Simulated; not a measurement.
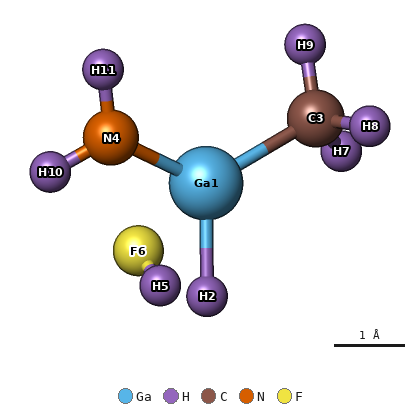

*The structure as given in the input (ball-and-stick view, seen at a tilt; atoms are numbered from 1 in the order of the input). Sticks mark near contacts.*

Bond lengths as drawn: C–Ga 1.96 Å, C–H 1.09 Å, F–H 0.82 Å, Ga–H 1.63 Å, Ga–N 1.82 Å and H–N 1.00 to 1.01 Å.

Geometry relaxation, with input and output: CH7FGaN (part 1 of 2)

The run: geometry relaxation of CH7FGaN. Method and program: RKS PBE0-D4/def2-TZVP.

The geometry is a transition state displaced along its imaginary mode. The reaction was set up to form Ga1–F6 and H2–H5 and to break Ga1–H2 and H5–F6 (atoms counted from 1 in the order of the input); sticks are drawn by distance alone. Figures and captions count atoms from 1; the log counts them from 0 in places.

Input file
```yaml
crystal:
  periodic: [false, false, false]
  atoms:
    - {symbol: Ga, position_ang: [-0.062519, 0.201098, 0.275513]}
    - {symbol: H, position_ang: [0.889120, 1.023167, 1.307176]}
    - {symbol: C, position_ang: [0.140033, 0.532221, -1.641683]}
    - {symbol: N, position_ang: [-1.440229, -0.597774, 1.158689]}
    - {symbol: H, position_ang: [1.684642, -0.156506, 1.223124]}
    - {symbol: F, position_ang: [1.789203, -0.911233, 0.916338]}
    - {symbol: H, position_ang: [1.193923, 0.567366, -1.924056]}
    - {symbol: H, position_ang: [-0.286563, 1.523307, -1.827386]}
    - {symbol: H, position_ang: [-0.373997, -0.189130, -2.275904]}
    - {symbol: H, position_ang: [-1.325156, -0.940972, 2.096230]}
    - {symbol: H, position_ang: [-2.208455, -1.051443, 0.691959]}
basis:
  gaussian: {orbitals: def2-TZVP}
hamiltonian: {xc: pbe0, dispersion: d4}
relax: {f_tol: 0.005, max_steps: 200}
```

Run on 8 threads of Intel Xeon, 31 GiB of memory available, shared host.

Run as:
```bash
dft run in.yaml --threads 8 --pin off --events-out ev --progress --plain --max-ram 19148MiB
```

Log
```
Functional definition: PBE0
  name "PBE0"
  cite "Adamo & Barone, J. Chem. Phys. 110, 6158 (1999) doi:10.1063/1.478522"
  cite "Perdew, Burke & Ernzerhof, Phys. Rev. Lett. 77, 3865 (1996) doi:10.1103/PhysRevLett.77.3865"
  parent pbe
  parameter a = 0.25
  parameter kappa = 0.804
  parameter beta = 0.06672455060314922
  exchange = (1 - a)*pbe_x(kappa = kappa, mu = beta*pi^2/3) + a*exact_x
  correlation = pbe_c(beta = beta)
1212 factors; their error is unknown
mean field evaluation 1: about -57712.1040 eV, gradient 8.5e1 eV
mean field evaluation 2: about -57694.4866 eV, gradient 1.2e2 eV
mean field evaluation 4: about -57725.2632 eV, gradient 7.6e0 eV
mean field evaluation 8: about -57725.3822 eV, gradient 1.1e-1 eV
mean field evaluation 16: about -57725.5745 eV, gradient 2.7e-4 eV
mean field -57725.57449671 eV, -2121.3757349543 hartree, gradient 9.4e-6 eV, S^2 0.000000; 0 other end points of the search recorded, 0 dependent functions left out
the calculation of the forces begins
reference -57725.57452767 eV, -2121.3757360921 hartree; 30, 30 occupied and 153, 153 virtual orbitals, 1212 factors
relax step   1: F+E_penalty+E_count = -57725.72669846 eV  Δ(F+E_penalty+E_count) = +0.000e0 eV  max|allowed force component| = 1.002e1 eV/Å  Δτ_max = 0.0000 Å  (29 SCF iters, accepted)
these checks for a lower state are left out or cut short: starts, cluster_reference, orbital_swaps, neighbouring_geometries, increment
1212 factors; their error is unknown
mean field -57726.28966094 eV, -2121.4020167552 hartree, gradient 1.6e-5 eV, S^2 0.000000; 0 other end points of the search recorded, 0 dependent functions left out
[... from here on the field's lines of each further geometry are left out, up to the last ...]
relax step   2: F+E_penalty+E_count = -57726.44088652 eV  Δ(F+E_penalty+E_count) = -7.142e-1 eV  max|allowed force component| = 4.196e-1 eV/Å  Δτ_max = 0.1954 Å  (30 SCF iters, accepted)
relax step   3: F+E_penalty+E_count = -57726.44987852 eV  Δ(F+E_penalty+E_count) = -8.992e-3 eV  max|allowed force component| = 1.167e0 eV/Å  Δτ_max = 0.1950 Å  (28 SCF iters, accepted)
relax step   4: F+E_penalty+E_count = -57726.51619959 eV  Δ(F+E_penalty+E_count) = -6.632e-2 eV  max|allowed force component| = 4.494e-1 eV/Å  Δτ_max = 0.2000 Å  (30 SCF iters, accepted)
relax step   5: F+E_penalty+E_count = -57726.53473187 eV  Δ(F+E_penalty+E_count) = -1.853e-2 eV  max|allowed force component| = 1.323e-1 eV/Å  Δτ_max = 0.0457 Å  (31 SCF iters, accepted)
relax step   6: F+E_penalty+E_count = -57726.54244243 eV  Δ(F+E_penalty+E_count) = -7.711e-3 eV  max|allowed force component| = 9.407e-2 eV/Å  Δτ_max = 0.1004 Å  (31 SCF iters, accepted)
relax step   7: F+E_penalty+E_count = -57726.53467971 eV  Δ(F+E_penalty+E_count) = +7.763e-3 eV  max|allowed force component| = 4.998e-1 eV/Å  Δτ_max = 0.0747 Å  (30 SCF iters, rejected (line search))
relax step   8: F+E_penalty+E_count = -57726.54518345 eV  Δ(F+E_penalty+E_count) = -2.741e-3 eV  max|allowed force component| = 6.057e-2 eV/Å  Δτ_max = 0.0364 Å  (31 SCF iters, accepted)
relax step   9: F+E_penalty+E_count = -57726.54921048 eV  Δ(F+E_penalty+E_count) = -4.027e-3 eV  max|allowed force component| = 1.651e-1 eV/Å  Δτ_max = 0.0982 Å  (30 SCF iters, accepted)
relax step  10: F+E_penalty+E_count = -57726.54391072 eV  Δ(F+E_penalty+E_count) = +5.300e-3 eV  max|allowed force component| = 7.256e-1 eV/Å  Δτ_max = 0.1463 Å  (30 SCF iters, rejected (line search))
relax step  11: F+E_penalty+E_count = -57726.55262468 eV  Δ(F+E_penalty+E_count) = -3.414e-3 eV  max|allowed force component| = 6.237e-2 eV/Å  Δτ_max = 0.0731 Å  (29 SCF iters, accepted)
relax step  12: F+E_penalty+E_count = -57726.55513298 eV  Δ(F+E_penalty+E_count) = -2.508e-3 eV  max|allowed force component| = 1.316e-1 eV/Å  Δτ_max = 0.0727 Å  (29 SCF iters, accepted)
relax step  13: F+E_penalty+E_count = -57726.55431091 eV  Δ(F+E_penalty+E_count) = +8.221e-4 eV  max|allowed force component| = 4.374e-1 eV/Å  Δτ_max = 0.1103 Å  (30 SCF iters, rejected (line search))
relax step  14: F+E_penalty+E_count = -57726.55718073 eV  Δ(F+E_penalty+E_count) = -2.048e-3 eV  max|allowed force component| = 8.794e-2 eV/Å  Δτ_max = 0.0552 Å  (31 SCF iters, accepted)
relax step  15: F+E_penalty+E_count = -57726.55872968 eV  Δ(F+E_penalty+E_count) = -1.549e-3 eV  max|allowed force component| = 9.282e-2 eV/Å  Δτ_max = 0.0536 Å  (31 SCF iters, accepted)
relax step  16: F+E_penalty+E_count = -57726.56091668 eV  Δ(F+E_penalty+E_count) = -2.187e-3 eV  max|allowed force component| = 6.123e-2 eV/Å  Δτ_max = 0.0844 Å  (29 SCF iters, accepted)
relax step  17: F+E_penalty+E_count = -57726.56208115 eV  Δ(F+E_penalty+E_count) = -1.164e-3 eV  max|allowed force component| = 2.418e-1 eV/Å  Δτ_max = 0.1236 Å  (30 SCF iters, accepted)
relax step  18: F+E_penalty+E_count = -57726.56147267 eV  Δ(F+E_penalty+E_count) = +6.085e-4 eV  max|allowed force component| = 1.995e-1 eV/Å  Δτ_max = 0.0558 Å  (31 SCF iters, rejected (line search))
relax step  19: F+E_penalty+E_count = -57726.56367257 eV  Δ(F+E_penalty+E_count) = -1.591e-3 eV  max|allowed force component| = 9.332e-2 eV/Å  Δτ_max = 0.0279 Å  (31 SCF iters, accepted)
relax step  20: F+E_penalty+E_count = -57726.56416575 eV  Δ(F+E_penalty+E_count) = -4.932e-4 eV  max|allowed force component| = 4.124e-2 eV/Å  Δτ_max = 0.0514 Å  (30 SCF iters, accepted)
relax step  21: F+E_penalty+E_count = -57726.56389470 eV  Δ(F+E_penalty+E_count) = +2.710e-4 eV  max|allowed force component| = 8.592e-2 eV/Å  Δτ_max = 0.0271 Å  (31 SCF iters, rejected (line search))
relax step  22: F+E_penalty+E_count = -57726.56470159 eV  Δ(F+E_penalty+E_count) = -5.358e-4 eV  max|allowed force component| = 1.895e-2 eV/Å  Δτ_max = 0.0130 Å  (30 SCF iters, accepted)
relax step  23: F+E_penalty+E_count = -57726.56483984 eV  Δ(F+E_penalty+E_count) = -1.383e-4 eV  max|allowed force component| = 1.946e-2 eV/Å  Δτ_max = 0.0124 Å  (31 SCF iters, accepted)
relax step  24: F+E_penalty+E_count = -57726.56512463 eV  Δ(F+E_penalty+E_count) = -2.848e-4 eV  max|allowed force component| = 7.353e-2 eV/Å  Δτ_max = 0.1065 Å  (30 SCF iters, accepted)
relax step  25: F+E_penalty+E_count = -57726.56069056 eV  Δ(F+E_penalty+E_count) = +4.434e-3 eV  max|allowed force component| = 4.433e-1 eV/Å  Δτ_max = 0.1053 Å  (30 SCF iters, rejected (line search))
relax step  26: F+E_penalty+E_count = -57726.56502417 eV  Δ(F+E_penalty+E_count) = +1.005e-4 eV  max|allowed force component| = 1.083e-1 eV/Å  Δτ_max = 0.0140 Å  (31 SCF iters, rejected (line search))
relax step  27: F+E_penalty+E_count = -57726.56552994 eV  Δ(F+E_penalty+E_count) = -4.053e-4 eV  max|allowed force component| = 2.833e-2 eV/Å  Δτ_max = 0.0068 Å  (32 SCF iters, accepted)
relax step  28: F+E_penalty+E_count = -57726.56580640 eV  Δ(F+E_penalty+E_count) = -2.765e-4 eV  max|allowed force component| = 8.209e-3 eV/Å  Δτ_max = 0.0200 Å  (31 SCF iters, accepted)
relax step  29: F+E_penalty+E_count = -57726.56590530 eV  Δ(F+E_penalty+E_count) = -9.890e-5 eV  max|allowed force component| = 1.556e-2 eV/Å  Δτ_max = 0.0251 Å  (31 SCF iters, accepted)
relax step  30: F+E_penalty+E_count = -57726.56538131 eV  Δ(F+E_penalty+E_count) = +5.240e-4 eV  max|allowed force component| = 8.616e-2 eV/Å  Δτ_max = 0.0686 Å  (30 SCF iters, rejected (line search))
relax step  31: F+E_penalty+E_count = -57726.56602722 eV  Δ(F+E_penalty+E_count) = -1.219e-4 eV  max|allowed force component| = 2.003e-2 eV/Å  Δτ_max = 0.0335 Å  (30 SCF iters, accepted)
relax step  32: F+E_penalty+E_count = -57726.56599053 eV  Δ(F+E_penalty+E_count) = +3.668e-5 eV  max|allowed force component| = 4.231e-2 eV/Å  Δτ_max = 0.0426 Å  (30 SCF iters, rejected (line search))
relax step  33: F+E_penalty+E_count = -57726.56612080 eV  Δ(F+E_penalty+E_count) = -9.358e-5 eV  max|allowed force component| = 3.005e-2 eV/Å  Δτ_max = 0.0208 Å  (30 SCF iters, accepted)
relax step  34: F+E_penalty+E_count = -57726.56618788 eV  Δ(F+E_penalty+E_count) = -6.708e-5 eV  max|allowed force component| = 3.458e-2 eV/Å  Δτ_max = 0.0286 Å  (31 SCF iters, accepted)
relax step  35: F+E_penalty+E_count = -57726.56621798 eV  Δ(F+E_penalty+E_count) = -3.010e-5 eV  max|allowed force component| = 2.077e-2 eV/Å  Δτ_max = 0.0127 Å  (31 SCF iters, accepted)
relax step  36: F+E_penalty+E_count = -57726.56572145 eV  Δ(F+E_penalty+E_count) = +4.965e-4 eV  max|allowed force component| = 3.067e-2 eV/Å  Δτ_max = 0.0730 Å  (30 SCF iters, rejected (line search))
relax step  37: F+E_penalty+E_count = -57726.56620041 eV  Δ(F+E_penalty+E_count) = +1.757e-5 eV  max|allowed force component| = 2.065e-2 eV/Å  Δτ_max = 0.0348 Å  (31 SCF iters, rejected (line search))
relax step  38: F+E_penalty+E_count = -57726.56623164 eV  Δ(F+E_penalty+E_count) = -1.366e-5 eV  max|allowed force component| = 1.602e-2 eV/Å  Δτ_max = 0.0174 Å  (32 SCF iters, accepted)
the calculation of the forces begins
reference -57726.42642494 eV, -2121.4070427392 hartree; 30, 30 occupied and 153, 153 virtual orbitals, 1212 factors
relax step  39: F+E_penalty+E_count = -57726.56627915 eV  Δ(F+E_penalty+E_count) = -4.751e-5 eV  max|allowed force component| = 3.786e-3 eV/Å  Δτ_max = 0.0096 Å  (32 SCF iters, accepted)
1212 factors; their error is unknown
mean field evaluation 288: about -57726.4263 eV, gradient 3.5e-1 eV
```

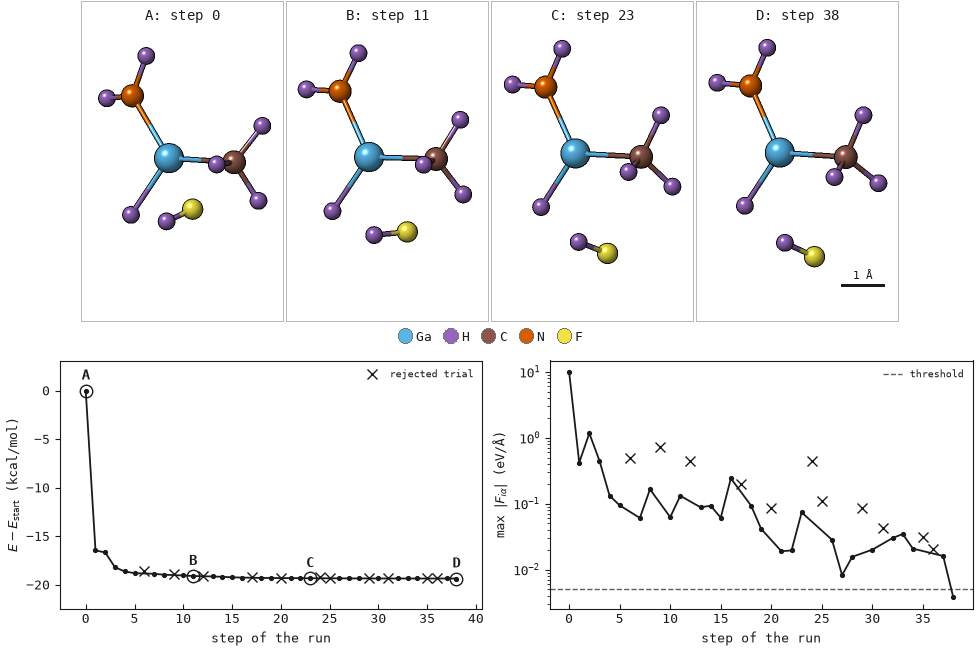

*Frames of the relaxation (ball-and-stick view, seen at a tilt) above the curves, on which the letters mark them (the first geometry is step 0 here and step 1 in the log).*

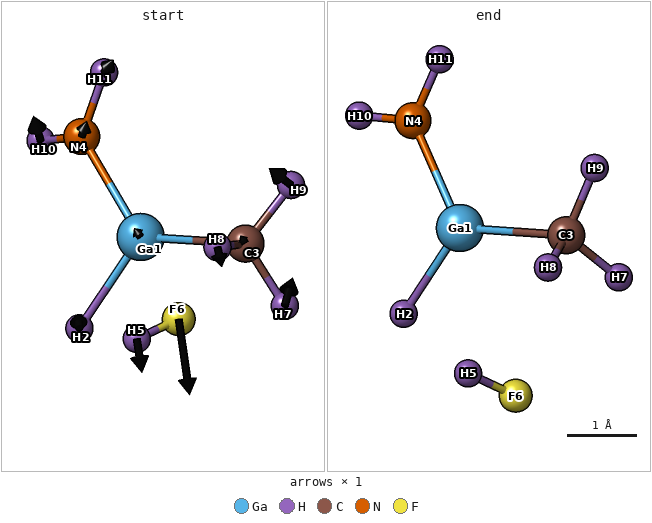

*Before (left) and after (right) the relaxation, at one scale (ball-and-stick view, seen at a tilt). The black arrows give the displacements, at true length.*

Over 38 geometry steps the energy falls by 19.4 kcal/mol. Largest force component: 10 eV/Å at the start, 0.0038 eV/Å at the end. The line search rejected the trial steps at points 6, 9, 12, 17, 20, 24, 25, 29 and more (counted from 0) and went back. The atom that moves furthest after the best rigid fit is F6 (1.14 Å). By element the largest moves are F 1.14 Å, H 0.53 Å, N 0.27 Å, Ga 0.17 Å, C 0.14 Å. Among the contacts that change: H5–F6 0.821 → 0.935 Å, Ga1–H2 1.627 → 1.588 Å, Ga1–N4 1.821 → 1.811 Å, Ga1–C3 1.956 → 1.952 Å. Among the angles that change: C3–Ga1–N4 128.9° → 122.7°, H2–Ga1–C3 118.4° → 124.4°, Ga1–C3–H8 106.2° → 110.4°. (Atoms are counted from 1 in the order of the input.)

```
mean field -57726.42639410 eV, -2121.4070416060 hartree, gradient 1.8e-5 eV, S^2 0.000000; 1 other end points of the search recorded, 0 dependent functions left out
the calculation of the forces begins
reference -57726.42642494 eV, -2121.4070427392 hartree; 30, 30 occupied and 153, 153 virtual orbitals, 1212 factors
Total energy: -57726.56630999 eV, -2121.4121834202 hartree
Atom 0 at    -0.218807     0.214947     0.324495 Å, force    -0.001691     0.002274     0.000745 eV/Å
Atom 1 at     0.795791     0.717880     1.438331 Å, force    -0.000794    -0.001482    -0.000460 eV/Å
Atom 2 at     0.010036     0.514007    -1.590729 Å, force     0.000985    -0.002771     0.003379 eV/Å
Atom 3 at    -1.661479    -0.631247     1.017770 Å, force    -0.002847    -0.001320    -0.001542 eV/Å
Atom 4 at     2.188942    -0.067757     1.255385 Å, force     0.001092    -0.000891     0.000485 eV/Å
Atom 5 at     2.875008    -0.641885     0.984325 Å, force     0.000183     0.000928    -0.000119 eV/Å
Atom 6 at     0.958370     0.083362    -1.918828 Å, force     0.002048    -0.000957    -0.002260 eV/Å
Atom 7 at     0.041950     1.584032    -1.807234 Å, force    -0.000383     0.003786     0.000136 eV/Å
Atom 8 at    -0.799166     0.065484    -2.167990 Å, force    -0.001691    -0.001396    -0.000884 eV/Å
Atom 9 at    -1.785311    -0.815254     1.998501 Å, force     0.001765     0.001072    -0.000185 eV/Å
Atom 10 at    -2.405331    -1.023469     0.465974 Å, force     0.001332     0.000757     0.000705 eV/Å
Dipole moment:    -0.592926     0.145059    -0.055964 e Å
```

Trajectory as extended XYZ (Å, eV, eV/Å), 19 of the 39 frames kept, from step=1 to step=39
```
11
Properties=species:S:1:pos:R:3:forces:R:3 step=1 energy=-57725.72670
Ga   -0.0625    0.2011    0.2755   -0.5305   0.4963  -0.0898
H     0.8891    1.0232    1.3072   -0.4318   0.4021  -0.0817
C     0.1400    0.5322   -1.6417   -0.1549   0.1099   0.0709
N    -1.4402   -0.5978    1.1587   -0.0733  -0.0135  -0.2392
H     1.6846   -0.1565    1.2231   -0.6087   9.1278   4.1457
F     1.7892   -0.9112    0.9163    1.7915 -10.0245  -3.8526
H     1.1939    0.5674   -1.9241   -0.0202  -0.0275   0.0711
H    -0.2866    1.5233   -1.8274    0.0246  -0.0360  -0.1271
H    -0.3740   -0.1891   -2.2759   -0.0301  -0.0246   0.0134
H    -1.3252   -0.9410    2.0962   -0.0561   0.0619   0.0737
H    -2.2085   -1.0514    0.6920    0.0894  -0.0720   0.0155
11
Properties=species:S:1:pos:R:3:forces:R:3 step=3 energy=-57726.44988
Ga   -0.0893    0.2665    0.2926   -0.0369   0.1732   0.0656
H     0.8136    1.0992    1.3194   -0.0582   0.0949   0.0810
C     0.0846    0.5620   -1.6323    0.0185   0.0039  -0.0696
N    -1.4790   -0.5969    1.0944   -0.3560  -0.4998   0.2962
H     1.9860   -0.2382    1.3910   -0.3121  -1.1666  -0.9183
F     1.8717   -1.0273    0.8442    0.4216   0.9756   0.8408
H     1.1387    0.5067   -1.9198   -0.0839  -0.0071   0.0026
H    -0.2707    1.5717   -1.8690    0.0232  -0.1030   0.0003
H    -0.4828   -0.1525   -2.2330    0.0231   0.0359   0.0416
H    -1.4914   -0.7273    2.1107   -0.0952  -0.0216  -0.8526
H    -2.0814   -1.2639    0.6018    0.4559   0.5146   0.5124
```

Run time: the PBE0-D4/def2-TZVP run behind this (11 atoms in its input) took 33 s of wall time on 8 threads of Intel Xeon 6975P-C. The machine was shared with other jobs. The program was a development build.
